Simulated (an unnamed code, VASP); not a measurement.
# ZnO (zincite) in two plane-wave programs

Wanted: the spread between two codes on one cell, functional and k mesh.

Calculated with the unnamed code; plane waves, with VASP 6.6.1 beside it; zone-centre phonons at LDA.

## Step 1: Starting point

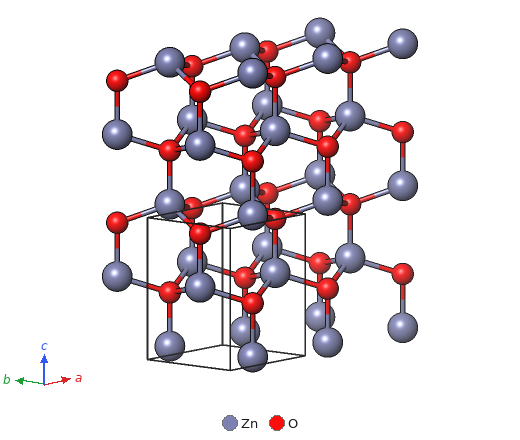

The cell as given, from a free direction (zinc blue, oxygen red). 3×2×2 cells are drawn. Some periodic images of atoms are drawn too.

As a file:

```cif
data_structure
_symmetry_space_group_name_H-M 'P6_3mc'
_symmetry_Int_Tables_number 186
_cell_length_a 3.1957
_cell_length_b 3.1957
_cell_length_c 5.1657
_cell_angle_alpha 90.000
_cell_angle_beta 90.000
_cell_angle_gamma 120.000
_cell_volume 45.69
loop_
_atom_site_label
_atom_site_type_symbol
_atom_site_symmetry_multiplicity
_atom_site_Wyckoff_symbol
_atom_site_fract_x
_atom_site_fract_y
_atom_site_fract_z
_atom_site_occupancy
Zn1 Zn 2 b 0.66667 0.33333 0.00027 1
O1 O 2 b 0.33333 0.66667 0.87874 1
```

## Step 2: unnamed code: zone-centre phonons, LDA

The unnamed code runs on its default PAW (the set named soft_2) files.

Second derivatives magnify differences that forces hide, and they need a tight electronic threshold.

The input, input.yaml:

```yaml
crystal:
  lattice:
    - [3.1956798486, 0.0, 0.0]
    - [-1.5978399243, 2.7675399312, 0.0]
    - [0.0, 0.0, 5.1657050116]
  atoms:
    - { symbol: Zn, position: [0.6666666667, 0.3333333333, 0.0002688976] }
    - { symbol: Zn, position: [0.3333333333, 0.6666666667, 0.5002688976] }
    - { symbol: O, position: [0.3333333333, 0.6666666667, 0.8787411024] }
    - { symbol: O, position: [0.6666666667, 0.3333333333, 0.3787411024] }
hamiltonian:
  xc: lda
  pseudopotentials: { kind: paw }
kpoints:
  mp_grid: { grid: [12, 12, 6] }
scf:
  occupations: { method: fixed }
phonons:
  method: dfpt
  qpoints: [[0, 0, 0]]
  dielectric: true
  rigid_motions: translations
```

The run is started by

```bash
dft run input.yaml --threads 4 --pin off --max-ram 9216MiB --backend cpu --events-out ev --progress --plain --runs-dir out
```

Numbers of over 12 decimals in the logs are rounded to 6 here.

What it wrote:

```text
Engine: dft, aarch64-unknown-linux-gnu
Pseudopotentials: kind: paw
Pseudopotential: Zn, paw, valence charge 12, recommended cutoff 420 eV (normal), Zn.paw
Pseudopotential: O, paw, valence charge 6, recommended cutoff 420 eV (normal), O.paw
Functional definition: SPW92
  exchange = slater_x
  correlation = pw_c
Crystal: 4 atoms, lattice volume = 45.686 Å³
Basis set: ecut = 420 eV, 917 PW (Γ), exchange–correlation on 48×48×72 points (8 copies of the dense FFT grid, shifted against one another)
Bands: 22, of which v1, the nominal top of the filled ones, is band 18 counted from 1 (17 counted from 0)
Symmetry: 12 space group operations
k-points: 242 of 864 (irreducible under 2 space group operations, time reversal used)
Non-local potential: Zn, projectors of the file, l = 0: 2, l = 1: 2, l = 2: 3, l = 3: 1
Non-local potential: O, projectors of the file, l = 0: 2, l = 1: 2, l = 2: 1
PAW form: soft (Blöchl's): semilocal exchange-correlation on the pseudo side does not see the compensation charge
PAW frozen core: Zn, regenerated for the run's functional, and the local potential with it (the file was generated under x = pbe(κ = 0.804, μ = 0.219515), c = pbe(β = 0.066725))
PAW frozen core: O, regenerated for the run's functional, and the local potential with it (the file was generated under x = pbe(κ = 0.804, μ = 0.219515), c = pbe(β = 0.066725))
PAW one-centre angular grid: Zn, 590 points (default); XC on 64 Gauss nodes
PAW one-centre angular grid: O, 110 points (default); XC on 64 Gauss nodes
Initial density: superposition of atomic densities (neutral atoms: chi_scale 0, normalization atom), corrected by the library's trained network
Initial wavefunctions: pseudopotential atomic-orbital guess
Functional: x = slater, c = lda
SCF iter   1: F=—  HF=-7603.973752 eV  |F-HF|=—  |Δ(HF+E_count)|=         —  Δρ=1.85e-2  dr2=1.31e-1  ethr=1.77e-3  ⟨swp⟩=5.1  Hψ=21061  notcnv=0  defer=466
preconditioner: auto → Resta (q_TF=auto, 2.622 Å⁻¹)  ε∞=7.6  [insulator: Δε(μ)=0.614 eV  Ē_g=12.791 eV  n_scr=22 (ndim 8)  ℏωp=33.0 eV  f_vac=0.029  ε∞_Penn≈7.6]
SCF iter   2: F=—  HF=-7603.939485 eV  |F-HF|=—  |Δ(HF+E_count)|=   3.43e-2  Δρ=3.72e-3  dr2=2.60e-3  ethr=3.64e-4  ⟨swp⟩=3.0  Hψ=12108  notcnv=0  defer=478
SCF iter   3: F=—  HF=-7603.938764 eV  |F-HF|=—  |Δ(HF+E_count)|=   7.21e-4  Δρ=2.11e-3  dr2=1.12e-3  ethr=7.22e-6  ⟨swp⟩=2.0  Hψ=5811  notcnv=0  defer=481
SCF iter   4: F=—  HF=-7603.938482 eV  |F-HF|=—  |Δ(HF+E_count)|=   2.82e-4  Δρ=7.53e-4  dr2=1.46e-4  ethr=3.11e-6  ⟨swp⟩=2.0  Hψ=9271  notcnv=0  defer=481
SCF iter   5: F=—  HF=-7603.938395 eV  |F-HF|=—  |Δ(HF+E_count)|=   8.72e-5  Δρ=1.95e-4  dr2=1.29e-5  ethr=4.06e-7  ⟨swp⟩=2.0  Hψ=9460  notcnv=0  defer=348
SCF iter   6: F=—  HF=-7603.938400 eV  |F-HF|=—  |Δ(HF+E_count)|=   4.83e-6  Δρ=2.61e-5  dr2=2.37e-7  ethr=3.59e-8  ⟨swp⟩=3.0  Hψ=9847  notcnv=0
SCF iter   7: F=—  HF=-7603.938399 eV  |F-HF|=—  |Δ(HF+E_count)|=   5.93e-8  Δρ=8.35e-6  dr2=3.13e-8  ethr=6.58e-10  ⟨swp⟩=2.0  Hψ=9196  notcnv=0
SCF iter   8: F=—  HF=-7603.938400 eV  |F-HF|=—  |Δ(HF+E_count)|=   1.96e-8  Δρ=2.53e-6  dr2=3.80e-9  ethr=8.70e-11  ⟨swp⟩=2.0  Hψ=8692  notcnv=0
SCF iter   9: F=—  HF=-7603.938400 eV  |F-HF|=—  |Δ(HF+E_count)|=  3.39e-10  Δρ=6.45e-7  dr2=1.28e-10  ethr=1.06e-11  ⟨swp⟩=2.0  Hψ=9096  notcnv=0
SCF iter  10: F=-7603.938400 eV  HF=-7603.938400 eV  |F-HF|=1.82e-12  |Δ(HF+E_count)|=  4.46e-11  Δρ=1.04e-7  dr2=5.66e-12  ethr=1.00e-12  ⟨swp⟩=5.0  Hψ=23855  notcnv=0
SCF 1 converged in 10 iterations: F = -7603.938400 eV  dr2 = 5.66e-12
  greatest PAW one-centre occupation: 0.987 electrons in one spin orbital (limit 2), on the Zn atom at site 1 (counted from 0), in its partial waves of l = 2
DFPT response loops at Γ: preconditioner auto → Resta (q_TF=auto, 2.622 Å⁻¹)  ε∞=8.7 (no band partly filled); β = 1.00, the filter's whole step (`scf.mixing.beta` (0.50) is not read by the response loops at its default; to damp them type it under 1.00, their step now; it binds the ground state too); Broyden in place of MSR1
── the response to a field inside a basis, on 14×14×8 k-points: an SCF that follows is theirs, and a resumed run solves both again ──
Bands: 19, of which v1, the nominal top of the filled ones, is band 18 counted from 1 (17 counted from 0)
k-points: 224
Initial density: handed on by an earlier stage of this run
Initial wavefunctions: pseudopotential atomic-orbital guess (no wavefunctions were taken with the density)
Eigensolver: Dense (224 Hₖ)
SCF iter   1: F=—  HF=-7603.947235 eV  |F-HF|=—  |Δ(HF+E_count)|=         —  Δρ=9.26e-4  dr2=6.28e-5  ethr=1.00e-1
preconditioner: auto → Resta (q_TF=auto, 2.622 Å⁻¹)  ε∞=11.0  [insulator: Δε(μ)=0.883 eV  Ē_g=10.444 eV  n_scr=22 (ndim 8)  ℏωp=33.0 eV  f_vac=0.027  ε∞_Penn≈11.0]
SCF iter   2: F=—  HF=-7603.947221 eV  |F-HF|=—  |Δ(HF+E_count)|=   1.33e-5  Δρ=4.89e-4  dr2=3.05e-5  ethr=1.74e-7
SCF iter   3: F=—  HF=-7603.947218 eV  |F-HF|=—  |Δ(HF+E_count)|=   3.59e-6  Δρ=1.54e-4  dr2=1.59e-6  ethr=8.48e-8
SCF iter   4: F=—  HF=-7603.947216 eV  |F-HF|=—  |Δ(HF+E_count)|=   1.95e-6  Δρ=3.77e-5  dr2=3.74e-7  ethr=4.42e-9
SCF iter   5: F=-7603.947216 eV  HF=-7603.947216 eV  |F-HF|=3.73e-8  |Δ(HF+E_count)|=   1.96e-7  Δρ=8.35e-6  dr2=9.55e-9  ethr=1.04e-9
SCF 1 converged in 5 iterations: F = -7603.947216 eV  dr2 = 9.55e-9
DFPT response loops at Γ: preconditioner auto → Resta (q_TF=auto, 2.622 Å⁻¹)  ε∞=8.2 (no band partly filled); β = 1.00, the filter's whole step (`scf.mixing.beta` (0.50) is not read by the response loops at its default; to damp them type it under 1.00, their step now; it binds the ground state too); Broyden in place of MSR1
WARN: field response: ε∞ stands inside a basis, on 14×14×8 points; the force constants stand on the 12×12×6 k-mesh, whose period is 9.97 times the interband length at k = (0.0000, 0.0000, 0.0000), direct gap 0.789 eV, under 14: take them and everything formed from them as unconverged, and compare with a denser kpoints.mp_grid
SCF converged after 10 iterations
Free energy (F): -7603.938400 eV
Harris-Foulkes:  -7603.938400 eV  (|F-HF|=1.82e-12)
Internal energy: -7603.938400 eV  (E = F + TS)
E sigma→0 (E₀):  -7603.938400 eV
Fermi energy:    7.408228 eV
--- Per-component energies (eV) ---
  E_band       = 66.221514
  E_kinetic    = 611.675496
  E_local      = -3945.351934  (includes V_loc(G=0)·N_el)
  E_nonlocal   = 1344.192960
  E_hartree    = 1615.035871
  E_xc         = -414.478387
  E_vxc        = -291.634621  (∫ρ·V_xc dr)
  E_paw        = -3814.722003  (= ΣΔE_a)
  E_vpaw       = -882.736426  (= ΣTr[D̂ρ^β])
  E_aug_tail   = 0.004379  (compensation charges beyond the density's cutoff)
  E_ewald      = -3003.602907
  E_core_change = 3.308126  (= ΣΔE_core)
  E_smearing   = -0.000000  (= −TS)
  E_closure    = -0.000000  (closes the sum)
  Σ components = -7603.938400   (vs F -7603.938400, Δ=0.00e0)
--- Band table (eV; the first three rows and the last of 242) ---
  k-point 0: bands = [... 14 lower, 6.5579, 7.3039, 7.4082, 7.4082, 8.1968, 12.6696, 15.5775, 20.3564]
  k-point 1: bands = [... 14 lower, 6.6163, 6.7414, 7.3523, 7.3523, 8.8447, 12.4263, 15.7916, 20.3602]
  k-point 2: bands = [... 14 lower, 6.7739, 6.7739, 7.1989, 7.1989, 9.8530, 11.7794, 16.4121, 18.8442]
  k-point 241: bands = [... 14 lower, 5.0597, 5.0597, 6.0238, 6.0238, 13.8555, 13.8555, 16.2510, 16.2510]
--- Phonons (Γ-DFPT): 4 representative perturbations + reference, on 242 of 864 k-points (Σ response iterations 15) ---
  k mesh reduced under 2 symmetry operations, with k and −k counted as one. Each operation leaves every solved perturbation unchanged. A smaller set is not considered because the run solves the response to a homogeneous field
  ASR residual: 3.322e-5 → 0.000e0 eV/Å²; symmetrization residual: 1.176e-5 eV/Å²
  ASR residual per site (eV/Å²): 3.32e-5 3.32e-5 1.47e-5 1.47e-5
  Γ frequencies (cm⁻¹): 0.00 0.00 0.00 91.49 91.49 259.13 383.49 402.21 402.21 434.45 434.45 546.92
  ε∞ (high-frequency dielectric tensor):
        5.093917    -0.000000    -0.000000
       -0.000000     5.093917    -0.000000
       -0.000000     0.000000     5.148658
  ε⁰ (static dielectric tensor: ions relaxed, cell fixed):
        9.603906    -0.000000    -0.000000
       -0.000000     9.603906     0.000000
       -0.000000     0.000000    10.386180
  ε⁰ − ε∞ (ionic part):
        4.509990    -0.000000    -0.000000
       -0.000000     4.509990     0.000000
       -0.000000     0.000000     5.237522
  softest optical mode at Γ: 91.49 cm⁻¹; the repairs (sum rule, projections) moved no ω² at Γ by more than (1.63 cm⁻¹)²
  Born effective charges Z* (e; rows j = field, columns β = displacement):
    site 0:
         2.08652   -0.00000   -0.00000
        -0.00000    2.08652   -0.00000
        -0.00000   -0.00000    2.14386
    site 1:
         2.08652   -0.00000   -0.00000
        -0.00000    2.08652    0.00000
        -0.00000    0.00000    2.14386
    site 2:
        -2.08652    0.00000    0.00000
        -0.00000   -2.08652    0.00000
         0.00000    0.00000   -2.14386
    site 3:
        -2.08652    0.00000    0.00000
         0.00000   -2.08652    0.00000
         0.00000   -0.00000   -2.14386
  Z* charge neutrality: 2.422e-3 e pre-enforcement
  solved inside a basis spanned on kpoints, on 14×14×8 k-points transformed towards the longest dipole: ε∞ is read to err by 1.6e-2, Z* by 1.4e-2 e (field_mesh: kpoints solves on kpoints); Z* is corrected for what the basis lacks
  optical modes at Γ without the LO–TO term, one row a degenerate level:
      ω (cm⁻¹)  modes    IR ((D/Å)²/amu)
         91.49      2             0.0000
        259.13      1             0.0000
        383.49      1            16.4991
[...]
optical modes at Γ + LO–TO along q̂ = [1.0000, 0.0000, 0.0000]:
      ω (cm⁻¹)  modes    IR ((D/Å)²/amu)
[...]
optical modes at Γ + LO–TO along q̂ = [0.0000, 1.0000, 0.0000]:
      ω (cm⁻¹)  modes    IR ((D/Å)²/amu)
[...]
546.92      1             0.0000
        552.27      1            15.6284
  optical modes at Γ + LO–TO along q̂ = [0.0000, 0.0000, 1.0000]:
      ω (cm⁻¹)  modes    IR ((D/Å)²/amu)
         91.49      2             0.0000
        259.13      1             0.0000
        402.21      2            31.2567
        434.45      2             0.0000
        544.67      1            16.4991
        546.92      1             0.0000
--- Phonons (arbitrary-q DFPT): 1 explicit q-point ---
  q = [0, 0, 0] (of the zone-centre solve; hermiticity 9.67e-7, symmetrization 5.54e-7): -0.00 0.00 0.00 91.49 91.49 259.13 383.49 402.21 402.21 434.45 434.45 546.92
  sum rule: each row above includes the acoustic sum rule's correction from the zone centre's row sums; it moved no ω² by more than (0.50 cm⁻¹)²
```

Elapsed: 2.6 min, on 4 threads of Arm Neoverse N1, shared host; peak memory 1.6 GiB.

(Continued in part 2 of 3.)

[Lines on the potential files, build, host, timing and source positions are cut from VASP's logs without a mark.]

[Logs are printed without paths, hosts, clocks, repeated set-up lines and the standing remarks that a program may print on its own settings, such as how far it seeks lower states.]

[Hosts, paths, dates, database ids (printed as entryN), source tags and the programs' standing remarks are cut or masked in the printed files.]
